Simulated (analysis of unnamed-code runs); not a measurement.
# Polaron hop: electron on V in VSO₅

In VSO₅ (P4/n) one electron was added, which traps itself on a V atom with the lattice distorted round it. The picture follows the energy (PBEsol+U, 56 atoms) while all atoms move in a straight line from the structure with the electron on one atom to that with it on another, 4.0 Å away, keeping the lowest state found at each point.

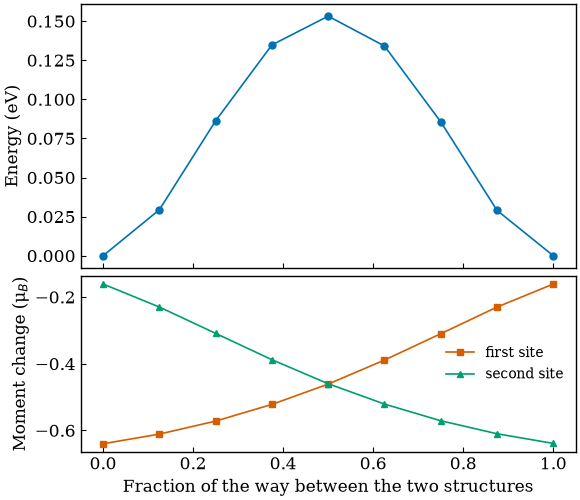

The energy rises to 0.15 eV halfway, and both ends are alike. At the start the electron sits on the first V atom, whose moment differs from that in the host by −0.64 μB; at the end it sits on the second. At the top both atoms share it (−0.46 and −0.46 μB). The straight line between the structures isn't the lowest path, and only a few of its points were run, so this is a rough figure for the barrier. Both the trapping and the barrier depend on the U that was chosen. Whether VSO₅ takes this structure at room conditions isn't tested here.

Unless a measurement is named, the values are calculated.

Measured cost of this study's runs, whether or not they are used above (PBEsol+U, spin-polarised, VSO5, 56 atoms, k-mesh 1×1×1, cutoff 420 eV), all on 8 threads of Arm Neoverse V2, shared host:

| run | charge | runs | wall time |
| --- | --- | --- | --- |
| relaxation of atoms | 0 | 1 | 34 s |
| relaxation of atoms | -1 | 2 | 1.9 to 2.2 min each |
| SCF, from a saved state | -1 | 10 | 7.2 to 41 s each |
| SCF | -1 | 1 | 28 s |

Each time is that of one step. Some steps read the files of earlier runs, which need not all be listed here.
